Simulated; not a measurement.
# CdNi3N (Pm-3m): following an unstable mode, part 2 of 3

Wanted: the energy along a soft mode of CdNi3N (Pm-3m) and the structure at the end.

DFT PBEsol, scalar-relativistic, plane waves, PAW; PAW set soft_1.

So far, highest frequency on the path or at a solved wavevector (cm⁻¹): step 2 (response at finite wavevector) 591. Also lowest frequency on the path (cm⁻¹): step 2 -58.1.

## (5) Energy along the mode, all amplitudes (two of the runs are shown above)

An imaginary frequency means negative curvature, so the energy should fall and then rise again as anharmonic terms take over.

Numbers from this step:

- depth at the lowest point sampled: 0.369 meV/atom
- largest atomic shift at that point: 0.04 Å

Table of energy from the parent by largest atomic shift:

```tsv
largest atomic shift (Å)	energy from the parent (meV/atom)
0.0000	0
0.0400	-0.369
0.0800	0.009
0.1400	6.94
```

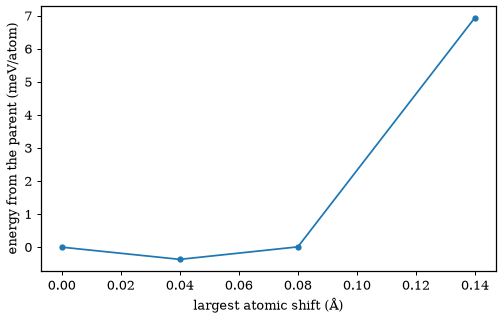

Energy from the parent against largest atomic shift.

Displacement at unit largest shift by atom:

```tsv
atom	x (Å)	y (Å)	z (Å)	size
Cd1	0.00	0.84	0.00	0.84
Cd2	0.00	-0.84	0.00	0.84
Ni3	0.00	0.00	1.00	1.00
Ni4	0.00	0.00	-1.00	1.00
Ni5	0.00	0.00	0.00	0.00
Ni6	0.00	0.00	0.00	0.00
Ni7	1.00	0.00	0.00	1.00
Ni8	-1.00	0.00	0.00	1.00
N9	0.00	0.00	0.00	0.00
N10	0.00	0.00	0.00	0.00
```

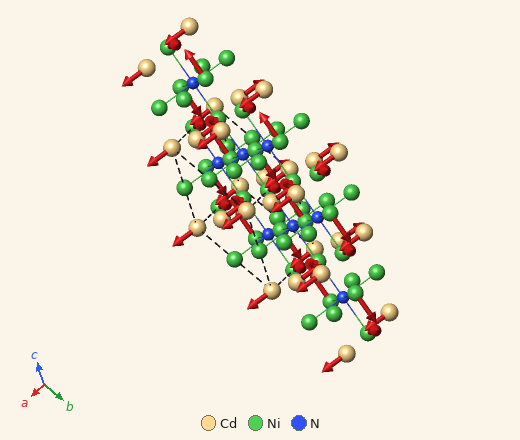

Displacement at unit largest shift as arrows, the longest 1 Å. Bonds to atoms that aren't drawn are left out. 1×2×2 cells are drawn. Some periodic images of atoms are drawn too.

The lowest of the steps tried is at 0.04 Å, 0.369 meV/atom below the parent; the bottom of the well need not coincide with a step.

## (6) Relaxation from the frozen mode

Starting from the lowest point found, all atoms and the cell are let go, so that strain and other modes of the same symmetry can join in.

Contents of input.yaml:

```yaml
crystal:
  lattice:
    - [3.7969817204, 3.7969817204, 0.0]
    - [3.7969817204, 0.0, 3.7969817204]
    - [3.7969817204, 0.0, -3.7969817204]
  atoms:
    - { symbol: Cd, position: [0.0089062906, -0.0044531453, -0.0044531453] }
    - { symbol: Cd, position: [-0.0089062906, 0.5044531453, 0.5044531453] }
    - { symbol: Ni, position: [0.5, 0.0052673417, 0.4947326583] }
    - { symbol: Ni, position: [0.5, 0.4947326583, 0.0052673417] }
    - { symbol: Ni, position: [0.0, 0.0, 0.5] }
    - { symbol: Ni, position: [0.0, 0.5, 0.0] }
    - { symbol: Ni, position: [0.5, 0.0052673417, 1.0052673417] }
    - { symbol: Ni, position: [0.5, 0.4947326583, 0.4947326583] }
    - { symbol: "N", position: [0.5, 0.25, 0.75] }
    - { symbol: "N", position: [0.5, 0.75, 0.25] }
kpoints:
  mp_grid: { grid: [10, 10, 10] }
hamiltonian:
  xc: pbesol
  pseudopotentials: { kind: paw, paw: { folder: soft_1 }, xc_functional: pbe }
scf:
  occupations: { method: methfessel_paxton, width: 0.2 }
output:
  forces: true
  stress: true
  eigenvalues: true
relax:
  adjacent_minimum: "off"
  f_tol: 0.002
  max_steps: 120
  cell: { stress_tol: 0.03 }
```

On the command line:

```sh
$ dft run input.yaml --threads 4 --pin off --max-ram 10240MiB --backend cpu --events-out ev --progress --plain --runs-dir out
```

Numbers of over 12 decimals in the logs are rounded to 6 here.

The program printed:

```text
[...]
Crystal: 10 atoms, lattice volume = 109.483 Å³
Basis set: ecut = 420 eV, 2109 PW (Γ), exchange–correlation on 72×72×72 points (8 copies of the dense FFT grid, shifted against one another)
Bands: 95, of which v1, the nominal top of the filled ones, is band 79 counted from 1 (78 counted from 0)
Symmetry: 16 space group operations
[...]
k-points: 102 of 1000
[...]
SCF iter   1: F=—  HF=-51958.776723 eV  |F-HF|=—  |Δ(HF+E_count)|=         —  Δρ=1.12e-1  dr2=1.05e1  ethr=3.10e-3  ⟨swp⟩=5.0  Hψ=29094  notcnv=0  defer=74
[...]
SCF iter  10: F=-51956.565336 eV  HF=-51956.565336 eV  |F-HF|=1.04e-8  |Δ(HF+E_count)|=   8.30e-8  S|Δr|=    0.00e0  Δρ=3.07e-6  dr2=1.04e-8  ethr=6.33e-11  ⟨swp⟩=10.0  Hψ=44063  notcnv=0
SCF 1 converged in 10 iterations: F = -51956.565336 eV  dr2 = 1.04e-8
[...]
relax step   1: F+E_penalty+E_count = -51956.56533589 eV  Δ(F+E_penalty+E_count) = +0.000e0 eV  max|allowed force component| = 4.671e-2 eV/Å  Δτ_max = 0.0000 Å  P = -0.010 GPa  Ω = 109.483 Å³  (10 SCF iters, dr2 threshold 1.00e-7 eV, accepted)
Crystal: 10 atoms, lattice volume = 109.478 Å³
[...]
iter 1 solved again at ethr=1.86e-8 eV; its pass at ethr=3.10e-3 eV (dr2=2.94e-5 eV) is discarded
[...]
SCF iter   4: F=-51956.565642 eV  HF=-51956.565642 eV  |F-HF|=4.63e-8  |Δ(HF+E_count)|=   5.36e-8  S|Δr|=    0.00e0  Δρ=8.32e-6  dr2=7.13e-8  ethr=8.63e-11  ⟨swp⟩=5.9  Hψ=39251  notcnv=0
SCF 2 converged in 4 iterations: F = -51956.565642 eV  dr2 = 7.13e-8
relax step   2: F+E_penalty+E_count = -51956.56564164 eV  Δ(F+E_penalty+E_count) = -3.058e-4 eV  max|allowed force component| = 1.419e-2 eV/Å  Δτ_max = 0.0046 Å  P = -0.006 GPa  Ω = 109.478 Å³  energy of the carried Pulay correction = +4.460e-6 eV  (4 SCF iters, dr2 threshold 1.36e-7 eV, accepted)
Crystal: 10 atoms, lattice volume = 109.471 Å³
[...]
SCF iter   6: F=-51956.565855 eV  HF=-51956.565855 eV  |F-HF|=8.43e-9  |Δ(HF+E_count)|=   1.59e-9  S|Δr|=    0.00e0  Δρ=3.46e-6  dr2=8.71e-9  ethr=7.96e-12  ⟨swp⟩=4.5  Hψ=35413  notcnv=0
SCF 3 converged in 6 iterations: F = -51956.565855 eV  dr2 = 8.71e-9
[...]
relax step   3: F+E_penalty+E_count = -51956.56585477 eV  Δ(F+E_penalty+E_count) = -2.131e-4 eV  max|allowed force component| = 2.211e-2 eV/Å  Δτ_max = 0.0046 Å  P = +0.005 GPa  Ω = 109.471 Å³  energy of the carried Pulay correction = +1.169e-5 eV  (6 SCF iters, dr2 threshold 1.26e-8 eV, accepted)
[...]
relax step   4: F+E_penalty+E_count = -51956.56617195 eV  Δ(F+E_penalty+E_count) = -3.172e-4 eV  max|allowed force component| = 2.368e-2 eV/Å  Δτ_max = 0.0081 Å  P = +0.017 GPa  Ω = 109.463 Å³  energy of the carried Pulay correction = +1.994e-5 eV  (7 SCF iters, dr2 threshold 3.06e-8 eV, accepted)
[...]
relax step   5: F+E_penalty+E_count = -51956.56629555 eV  Δ(F+E_penalty+E_count) = -1.236e-4 eV  max|allowed force component| = 3.833e-3 eV/Å  Δτ_max = 0.0043 Å  P = -0.010 GPa  Ω = 109.479 Å³  energy of the carried Pulay correction = +3.326e-6 eV  (6 SCF iters, dr2 threshold 3.50e-8 eV, accepted)
[...]
relax step   6: F+E_penalty+E_count = -51956.56630249 eV  Δ(F+E_penalty+E_count) = -6.938e-6 eV  max|allowed force component| = 4.463e-5 eV/Å  Δτ_max = 0.0004 Å  P = -0.001 GPa  Ω = 109.475 Å³  energy of the carried Pulay correction = +8.323e-6 eV  (5 SCF iters, dr2 threshold 9.18e-10 eV, accepted)
[...]
SCF iter   1: F=—  HF=-51956.566299 eV  |F-HF|=—  |Δ(HF+E_count)|=         —  Δρ=2.39e-6  dr2=1.07e-9  ethr=4.96e-8  ⟨swp⟩=3.1  Hψ=58104  notcnv=0
eigensolver tolerance schedule: the retry pair's looser diagonalisation over-reported the residual by 73381.05 of it (diagonalisation noise at an unbounded share of the residual, at the tolerance the schedule requests for it); recorded, not acted on — ethr = c·dr2/N_el stays at c = 1.0e-1
SCF iter   2: F=—  HF=-51956.566282 eV  |F-HF|=—  |Δ(HF+E_count)|=   1.63e-5  S|Δr|=    0.00e0  Δρ=1.33e-6  dr2=4.75e-10  ethr=1.00e-12  ⟨swp⟩=4.0  Hψ=27193  notcnv=0
[...]
SCF iter   4: F=-51956.566282 eV  HF=-51956.566282 eV  |F-HF|=0.00e0  |Δ(HF+E_count)|=  4.37e-11  S|Δr|=    0.00e0  Δρ=6.89e-8  dr2=1.05e-11  ethr=1.00e-12  ⟨swp⟩=5.8  Hψ=38515  notcnv=0
SCF 7 converged in 4 iterations: F = -51956.566282 eV  dr2 = 1.05e-11
relax step   7: F+E_penalty+E_count = -51956.56628245 eV  Δ(F+E_penalty+E_count) = +2.004e-5 eV  max|allowed force component| = 3.864e-5 eV/Å  Δτ_max = 0.0000 Å  P = -0.001 GPa  Ω = 109.475 Å³  stress off target by 1.23e-3 GPa  SCF on the basis re-selected at this cell (its energy is not comparable with the rows above)  (4 SCF iters)
basis re-selected at this cell: Δ(F+E_penalty+E_count) = +2.004e-5 eV, ΔP = -0.000 GPa vs the last step (what re-selecting the basis moved, of the pressure what is left beyond the Pulay correction that the steps carried, after the strain that the cell walked since its last selection, with what the two solves' SCF thresholds leave and, on support functions, any second-order correction that the steps lacked; it is no m [...]
SCF converged after 4 iterations
[...]
Free energy (F): -51956.566282 eV
[...]
Internal energy: -51956.589635 eV  (E = F + TS)
E sigma→0 (E₀):  -51956.572121 eV
Entropy (-TS):   0.023352 eV (2.335 meV/atom)
Fermi energy:    18.017607 eV
[...]
--- Forces (eV/Å), atoms counted from 1 ---
  atom   1  Cd    -0.00000000     0.00003864     0.00000000
  atom   2  Cd     0.00000000    -0.00003864     0.00000000
  atom   3  Ni     0.00000000    -0.00000000    -0.00001043
  atom   4  Ni     0.00000000     0.00000000     0.00001043
  atom   5  Ni     0.00000000     0.00000000     0.00000000
  atom   6  Ni     0.00000000     0.00000000     0.00000000
  atom   7  Ni    -0.00001043     0.00000000     0.00000000
  atom   8  Ni     0.00001043     0.00000000     0.00000000
  atom   9  N      0.00000000     0.00000000    -0.00000000
  atom  10  N      0.00000000     0.00000000     0.00000000
  max |Σ_I F_I| component: 4.12e-18 eV/Å
--- Stress (GPa, compression-positive) ---
       -0.001075       0.000000       0.000000
        0.000000      -0.001229       0.000000
        0.000000       0.000000      -0.001075
  P = ⅓ Tr σ = -0.0011 GPa (-0.011 kbar)
--- Band table (eV; the first three rows and the last of 102) ---
  k-point 0: bands = [... 75 lower, 17.3901, 17.3976, 17.3976, 17.4157, 17.6041, 19.0850, 19.0850, 19.1043, ... 12 higher]
  k-point 1: bands = [... 75 lower, 17.4050, 17.4103, 17.5589, 17.5677, 17.5834, 19.1363, 19.1448, 19.2976, ... 12 higher]
  k-point 2: bands = [... 75 lower, 17.4767, 17.4876, 17.5319, 17.8870, 17.8912, 19.3299, 19.3317, 19.6149, ... 12 higher]
  k-point 101: bands = [... 75 lower, 17.4845, 17.4845, 17.8251, 17.8504, 17.8504, 18.1318, 19.6328, 20.4560, ... 12 higher]
--- Relaxed structure (6 steps of the walk, 6 accepted, 1 SCFs on fresh bases) ---
  F+E_penalty+E_count = -51956.56628245 eV   max|allowed force component| = 3.864e-5 eV/Å   (the final SCF, on the basis selected at the relaxed cell)
  cell:  # Å, volume = 109.4745 Å³
    - [3.795622, 3.799419, 0]
    - [3.795622, 0, 3.795622]
    - [3.795622, 0, -3.795622]
  atoms:
    - { symbol: Cd, position: [0.013840, -0.00692021, -0.00692021] }
    - { symbol: Cd, position: [-0.013840, 0.506920, 0.506920] }
    - { symbol: Ni, position: [0.5, 0.00708011, 0.492920] }
    - { symbol: Ni, position: [0.5, 0.492920, 0.00708011] }
    - { symbol: Ni, position: [0, 0.0, 0.5] }
    - { symbol: Ni, position: [0, 0.5, 0.0] }
    - { symbol: Ni, position: [0.5, 0.00708011, 1.007080] }
    - { symbol: Ni, position: [0.5, 0.492920, 0.492920] }
    - { symbol: N, position: [0.5, 0.25, 0.75] }
    - { symbol: N, position: [0.5, 0.750000, 0.250000] }
```

Wall time 1.8 min (4 threads of Arm Neoverse V2, shared host); peak memory 1.1 GiB.

Step by step:

```tsv
step	energy less that of the first step (eV)	largest force component (eV/Å)	pressure (GPa)	volume (Å³)
1	0.0000	0.0467	-0.01	109.48
2	-0.0003	0.0142	-0.01	109.48
3	-0.0005	0.0221	0.00	109.47
4	-0.0008	0.0237	0.02	109.46
5	-0.0010	0.0038	-0.01	109.48
6	-0.0010	0.0000	0.00	109.47
7*	-0.0009	0.0000	0.00	109.47
```

Relaxation steps marked * repeat the geometry before them on a plane-wave basis chosen anew for their cell, so energy and pressure can jump there.

Forces are held to the 16 operations that the run works with; a distortion that breaks them can't arise in this run.

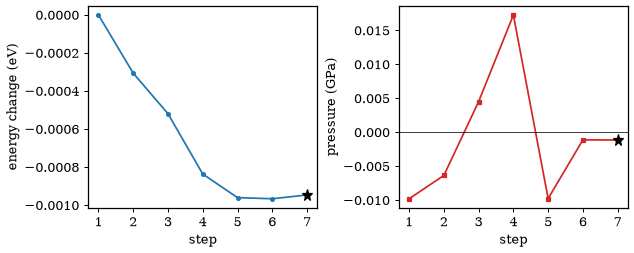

Energy and pressure along the relaxation. Stars mark steps on a basis chosen anew.

```tsv
conventional cell, symmetrised	before	after	change
a (Å)	5.370	5.368	-0.0 %
b (Å)	5.370	5.368	-0.0 %
c (Å)	7.594	7.599	+0.1 %
volume (Å³/atom)	10.95	10.95	-0.0 %
```

The atoms that moved most (Å, as changes of fractional coordinates times the final cell):

```tsv
atom	dx	dy	dz	length
Cd2	0.000	-0.019	0.000	0.019
Cd1	0.000	0.019	0.000	0.019
Ni8	-0.014	0.000	0.000	0.014
Ni7	0.014	0.000	0.000	0.014
Ni3	0.000	0.000	0.014	0.014
Ni4	0.000	0.000	-0.014	0.014
```

The relaxed structure:

```cif
data_structure
_symmetry_space_group_name_H-M 'P 1'
_symmetry_Int_Tables_number 1
_cell_length_a 5.3705
_cell_length_b 5.3678
_cell_length_c 5.3678
_cell_angle_alpha 90.000
_cell_angle_beta 60.017
_cell_angle_gamma 60.017
_cell_volume 109.47
loop_
_atom_site_label
_atom_site_type_symbol
_atom_site_fract_x
_atom_site_fract_y
_atom_site_fract_z
_atom_site_occupancy
Cd1 Cd 0.01384 0.99308 0.99308 1
Cd2 Cd 0.98616 0.50692 0.50692 1
Ni3 Ni 0.50000 0.00708 0.49292 1
Ni4 Ni 0.50000 0.49292 0.00708 1
Ni5 Ni 0.00000 0.00000 0.50000 1
Ni6 Ni 0.00000 0.50000 0.00000 1
Ni7 Ni 0.50000 0.00708 0.00708 1
Ni8 Ni 0.50000 0.49292 0.49292 1
N9 N 0.50000 0.25000 0.75000 1
N10 N 0.50000 0.75000 0.25000 1
```

Numbers from this step:

* pressure: -0.001126 GPa

The distorted start has space group I4/mmm; the relaxation ends in I4/mmm.

## (7) The new phase in its own primitive cell

The relaxed structure is symmetrised, reduced to its primitive cell and relaxed tightly, as its phonons need.

input.yaml, the sections that differ from step 6:

```yaml
crystal:
  lattice:
    - [-2.6839102786, 2.6839102786, 3.7994185787]
    - [2.6839102786, -2.6839102786, 3.7994185787]
    - [2.6839102786, 2.6839102786, -3.7994185787]
  atoms:
    - { symbol: Cd, position: [0.7569202052, 0.7569202052, 0.0] }
    - { symbol: Cd, position: [0.2430797948, 0.2430797948, 0.0] }
    - { symbol: Ni, position: [0.2570801146, 0.7429198854, 0.0] }
    - { symbol: Ni, position: [0.7429198854, 0.2570801146, 0.0] }
    - { symbol: Ni, position: [0.25, 0.75, 0.5] }
    - { symbol: Ni, position: [0.75, 0.25, 0.5] }
    - { symbol: Ni, position: [0.7429198854, 0.7429198854, 0.4858397708] }
    - { symbol: Ni, position: [0.2570801146, 0.2570801146, 0.5141602292] }
    - { symbol: "N", position: [0.0, 0.5, 0.5] }
    - { symbol: "N", position: [0.5, 0.0, 0.5] }
relax:
  adjacent_minimum: "off"
  f_tol: 0.001
  max_steps: 60
  cell: { stress_tol: 0.01 }
# kpoints, hamiltonian, scf, output: as in step 6
```

The program printed:

```text
[...]
Crystal: 10 atoms, lattice volume = 109.475 Å³
Basis set: ecut = 420 eV, 2109 PW (Γ), exchange–correlation on 72×72×72 points (8 copies of the dense FFT grid, shifted against one another)
Bands: 95, of which v1, the nominal top of the filled ones, is band 79 counted from 1 (78 counted from 0)
Symmetry: 16 space group operations
[...]
k-points: 102 of 1000
[...]
- { symbol: Ni, position: [0.2570801146, 0.7429198854, 0.0] }
    - { symbol: Ni, position: [0.7429198854, 0.2570801146, 0.0] }
    - { symbol: Ni, position: [0.250000, 0.75, 0.500000] }
    - { symbol: Ni, position: [0.75, 0.250000, 0.500000] }
    - { symbol: Ni, position: [0.7429198854, 0.7429198854, 0.4858397708] }
    - { symbol: Ni, position: [0.2570801146, 0.2570801146, 0.5141602292] }
    - { symbol: N, position: [0.0, 0.5, 0.5] }
    - { symbol: N, position: [0.5, 0.0, 0.5] }
[key lines of the parts left out:]
SCF converged after 6 iterations
Free energy (F): -51956.566282 eV
Fermi energy:    18.017607 eV
P = ⅓ Tr σ = -0.0011 GPa (-0.011 kbar)
```

Elapsed: 37 s, on 4 threads; peak memory 1.1 GiB.

Little changed from the start: no atom moved by 0.005 Å and no cell edge by 0.1 %.

This step gave:

- pressure: -0.001127 GPa

The largest force component left is 0.037 meV/Å and the pressure is -0.001 GPa, within the tolerances set. The cell now holds 10.95 Å³/atom.

(Continued in part 3 of 3.)

[Logs are printed without paths, hosts, clocks, repeated set-up lines and the standing remarks that a program may print on its own settings, such as how far it seeks lower states.]

[Hosts, paths, dates, database ids (printed as entryN), source tags and the programs' standing remarks are cut or masked in the printed files.]
